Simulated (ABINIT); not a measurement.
**Phonon calculation of Hf (part 1 of 2)**

System: Hf (P6₃/mmc, 2 atoms in the cell).
Method: Kohn-Sham DFT of a periodic cell, PBEsol, PseudoDojo NC SR PBEsol v0.4.1 standard, no spin polarisation (ABINIT 10.8.3).

The structure derives from an entry of the Crystallography Open Database.

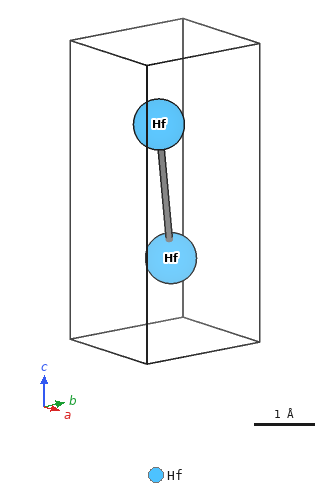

Figure 1. The structure as given in the input (ball-and-stick view of the cell of the calculation, seen slightly off an axis). An atom can appear more than once, as a periodic image. Near neighbours in the periodic cell (some may lie outside the picture): Hf has 12 Hf at 3.13 to 3.20 Å.

## Input file
```
# Datasets
ndtset 2

# Pseudopotentials
pp_dirpath "./"
pseudos "Hf.upf"

# Structure
acell 6.0408875026 6.0408875026 9.5578567931
rprim
     1.0000000000     0.0000000000     0.0000000000
    -0.5000000000     0.8660254038     0.0000000000
     0.0000000000     0.0000000000     1.0000000000
ntypat 1
znucl 72
natom 2
typat 1 1
xred
            2/3            1/3            3/4
            1/3            2/3            1/4

# Plane-wave basis
ecut 25.0

# k points
ngkpt 12 12 6
nshiftk 1
shiftk 0.0 0.0 0.0

# Exchange and correlation
ixc -116133

# Bands and occupations
nband 20
occopt 7
tsmear 0.136 eV

# SCF cycle
nstep 80

# Output
prteig 0
prtebands 0
prtwf 0
prtden 0
prtpot 0

# Dataset 1: ground state
kptopt1 1
tolvrs1 1.0e-15
prtwf1 1
tolwfr1 1.0e-14
nbdbuf1 4
nline1 6

# Dataset 2: response at q = 0 to atomic displacements
rfphon2 1
rfatpol2 1 2
rfdir2 1 1 1
getwfk2 1
kptopt2 2
nqpt2 1
qpt2 0.0 0.0 0.0
tolvrs2 1.0e-9
```

## File mrgddb.in
```
merged_DDB
Hf
2
runo_DS1_DDB
runo_DS2_DDB
```

## File anaddb.abi
```
ddb_filepath "merged_DDB"
output_file "anaddb.abo"
outdata_prefix "ana"
asr 1
chneut 0
dipdip 0
dieflag 0
enunit 0
eivec 1
nph1l 1
qph1l 0.0 0.0 0.0 1.0
```

Machine: 4 threads of AMD EPYC (Zen 5), 32 GiB of memory available, shared host.

Run as:
```bash
mpirun --bind-to none -np 4 abinit run.abi > log 2>&1
mrgddb < mrgddb.in > mrgddb.log 2>&1
anaddb anaddb.abi > anaddb.log 2>&1
```

## The program's output
```
.Version 10.8.3 of ABINIT
 DATASET    1 : space group P6_3/m m c (#194); Bravais hP (primitive hexag.)
================================================================================
 Values of the parameters that define the memory need for DATASET  1.
     intxc =       0    ionmov =       0      iscf =       7    lmnmax =       8
     lnmax =       8     mgfft =      45  mpssoang =       4    mqgrid =    3001
     natom =       2  nloc_mem =       1    nspden =       1   nspinor =       1
    nsppol =       1      nsym =      24    n1xccc =    2501    ntypat =       1
    occopt =       7   xclevel =       2
       mpw =        1824          nfft =       40500          nkpt =          76
================================================================================
================================================================================

 DATASET    2 : space group P6_3/m m c (#194); Bravais hP (primitive hexag.)
================================================================================
 Values of the parameters that define the memory need for DATASET  2 (RF).
     intxc =       0      iscf =       7    lmnmax =       8     lnmax =       8
     mgfft =      45  mpssoang =       4    mqgrid =    3001     natom =       2
  nloc_mem =       1    nspden =       1   nspinor =       1    nsppol =       1
      nsym =      24    n1xccc =    2501    ntypat =       1    occopt =       7
   xclevel =       2
      nfft =       40500          nkpt =         436
================================================================================
================================================================================

--------------------------------------------------------------------------------
------------- Echo of variables that govern the present computation ------------
--------------------------------------------------------------------------------
 -outvars: echo values of preprocessed input variables --------
            acell      6.0408875026E+00  6.0408875026E+00  9.5578567931E+00 Bohr
              amu      1.78490000E+02
             ecut      2.50000000E+01 Hartree
           getwfk1          0
           getwfk2          1
                       outvar_i_n : Printing only first  50 k-points.
              ixc     -116133
           jdtset        1    2
                       outvar_i_n : Printing only first  50 k-points.
           kptopt1          1
           kptopt2          2
         kptrlatt       12    0    0      0   12    0      0    0    6
          kptrlen      5.73471408E+01
            natom           2
            nband1         20
            nband2         20
           nbdbuf1          4
           nbdbuf2          2
           ndtset           2
            ngfft          30      30      45
             nkpt1         76
             nkpt2        436
            nline1          6
            nline2          4
             nqpt1          0
             nqpt2          1
            nstep          80
             nsym          24
           ntypat           1
                       prtocc : prtvol=0, do not print more k-points.
                       prtocc : prtvol=0, do not print more k-points.
           occopt           7
        optdriver1          0
        optdriver2          1
           prtden           0
        prtebands           0
           prteig           0
            prtwf1          1
            prtwf2          0
           rfphon1          0
           rfphon2          1
            rprim      1.0000000000E+00  0.0000000000E+00  0.0000000000E+00
                      -5.0000000000E-01  8.6602540380E-01  0.0000000000E+00
                       0.0000000000E+00  0.0000000000E+00  1.0000000000E+00
          spgroup         194
           tolvrs1     1.00000000E-15
           tolvrs2     1.00000000E-09
           tolwfr1     1.00000000E-14
           tolwfr2     0.00000000E+00
           tsmear      4.99790782E-03 Hartree
            typat      1  1
                       outvars : Printing only first  50 k-points.
           xangst      1.5983499989E+00  9.2280780215E-01  3.7933499974E+00
                      -3.8366261520E-17  1.8456156043E+00  1.2644499991E+00
            xcart      3.0204437513E+00  1.7438540129E+00  7.1683925948E+00
                      -7.2501726748E-17  3.4877080258E+00  2.3894641983E+00
             xred      6.6666666667E-01  3.3333333333E-01  7.5000000000E-01
                       3.3333333333E-01  6.6666666667E-01  2.5000000000E-01
            znucl       72.00000

================================================================================

 chkinp: Checking input parameters for consistency, jdtset=   1.

 chkinp: Checking input parameters for consistency, jdtset=   2.

================================================================================
== DATASET  1 ==================================================================

--- !DatasetInfo
iteration_state: {dtset: 1, }
dimensions: {natom: 2, nkpt: 76, mband: 20, nsppol: 1, nspinor: 1, nspden: 1, mpw: 1824, }
cutoff_energies: {ecut:  25.0, pawecutdg:  -1.0, }
electrons: {nelect:   2.40000000E+01, charge:   0.00000000E+00, occopt:   7.00000000E+00, tsmear:   4.99790782E-03, }
meta: {optdriver: 0, ionmov: 0, optcell: 0, iscf: 7, paral_kgb: 0, }
...

 Real(R)+Recip(G) space primitive vectors, cartesian coordinates (Bohr,Bohr^-1):
 R(1)=  6.0408875  0.0000000  0.0000000  G(1)=  0.1655386  0.0955737  0.0000000
 R(2)= -3.0204438  5.2315620  0.0000000  G(2)=  0.0000000  0.1911475  0.0000000
 R(3)=  0.0000000  0.0000000  9.5578568  G(3)=  0.0000000  0.0000000  0.1046260
 Unit cell volume ucvol=  3.0205960E+02 bohr^3
 Angles (23,13,12)=  9.00000000E+01  9.00000000E+01  1.20000000E+02 degrees

 getcut: wavevector=  0.0000  0.0000  0.0000  ngfft=  30  30  45
         ecut(hartree)=     25.000   => boxcut(ratio)=   2.04530

--- Pseudopotential description ------------------------------------------------
- pspini: atom type   1  psp file is ./Hf.upf
  72.00000  12.00000  180301                  znucl, zion, pspdat
12 -116133 3 -1 1656                          pspcod,pspxc,lmax,lloc,mmax
     nproj     2     2     2     2

   1.05555876E+03                                ecore*ucvol(ha*bohr**3)
--------------------------------------------------------------------------------

================================================================================

--- !BeginCycle
iteration_state: {dtset: 1, }
solver: {iscf: 7, nstep: 80, nline: 6, wfoptalg: 0, }
tolerances: {tolwfr: 1.00E-14, tolvrs: 1.00E-15, }
...

     iter   Etot(hartree)      deltaE(h)  residm     vres2
 ETOT  1  -112.71679508370    -1.127E+02 3.983E-02 2.035E+01
 ETOT  2  -112.76188056213    -4.509E-02 3.532E-05 8.726E-01
 ETOT  3  -112.76214338142    -2.628E-04 7.521E-06 1.391E-03
 ETOT  4  -112.76214377016    -3.887E-07 7.943E-09 2.053E-05
 ETOT  5  -112.76214377483    -4.676E-09 8.012E-11 1.408E-07
 ETOT  6  -112.76214377486    -2.349E-11 4.295E-13 1.980E-09
 ETOT  7  -112.76214377486    -5.258E-13 1.327E-14 2.158E-11
 ETOT  8  -112.76214377486    -2.416E-13 9.580E-15 6.387E-13
 ETOT  9  -112.76214377486     2.132E-13 9.563E-15 3.618E-14
 ETOT 10  -112.76214377486     4.121E-13 9.551E-15 1.317E-15
 ETOT 11  -112.76214377486    -1.563E-13 9.548E-15 1.832E-17

 At SCF step   11  max residual=  9.55E-15 < tolwfr=  1.00E-14 AND vres2   =  1.83E-17 < tolvrs=  1.00E-15 =>converged.

 Cartesian components of stress tensor (hartree/bohr^3)
  sigma(1 1)=  1.31379968E-04  sigma(3 2)=  0.00000000E+00
  sigma(2 2)=  1.31379967E-04  sigma(3 1)=  0.00000000E+00
  sigma(3 3)=  1.31111470E-04  sigma(2 1)=  0.00000000E+00

--- !ResultsGS
iteration_state: {dtset: 1, }
comment   : Summary of ground state results
lattice_vectors:
- [  6.0408875,   0.0000000,   0.0000000, ]
- [ -3.0204438,   5.2315620,   0.0000000, ]
- [  0.0000000,   0.0000000,   9.5578568, ]
lattice_lengths: [   6.04089,    6.04089,    9.55786, ]
lattice_angles: [ 90.000,  90.000, 120.000, ] # degrees, (23, 13, 12)
lattice_volume:   3.0205960E+02
convergence: {deltae: -1.563E-13, res2:  1.832E-17, residm:  9.548E-15, diffor: null, }
etotal    :  -1.12762144E+02
entropy   :   0.00000000E+00
fermie    :   3.86041755E-01
cartesian_stress_tensor: # hartree/bohr^3
- [  1.31379968E-04,   0.00000000E+00,   0.00000000E+00, ]
- [  0.00000000E+00,   1.31379967E-04,   0.00000000E+00, ]
- [  0.00000000E+00,   0.00000000E+00,   1.31111470E-04, ]
pressure_GPa:  -3.8627E+00
xred      :
- [  6.6667E-01,   3.3333E-01,   7.5000E-01, Hf]
- [  3.3333E-01,   6.6667E-01,   2.5000E-01, Hf]
cartesian_forces: # hartree/bohr
- [ -0.00000000E+00,  -0.00000000E+00,   1.15392761E-25, ]
- [ -0.00000000E+00,  -0.00000000E+00,  -1.15392761E-25, ]
force_length_stats: {min:   1.15392761E-25, max:   1.15392761E-25, mean:   1.15392761E-25, }
...

 Integrated electronic density in atomic spheres:
 ------------------------------------------------
 Atom  Sphere_radius  Integrated_density
    1        2.00000          8.41396024
    2        2.00000          8.41396024
================================================================================

 ----iterations are completed or convergence reached----
```
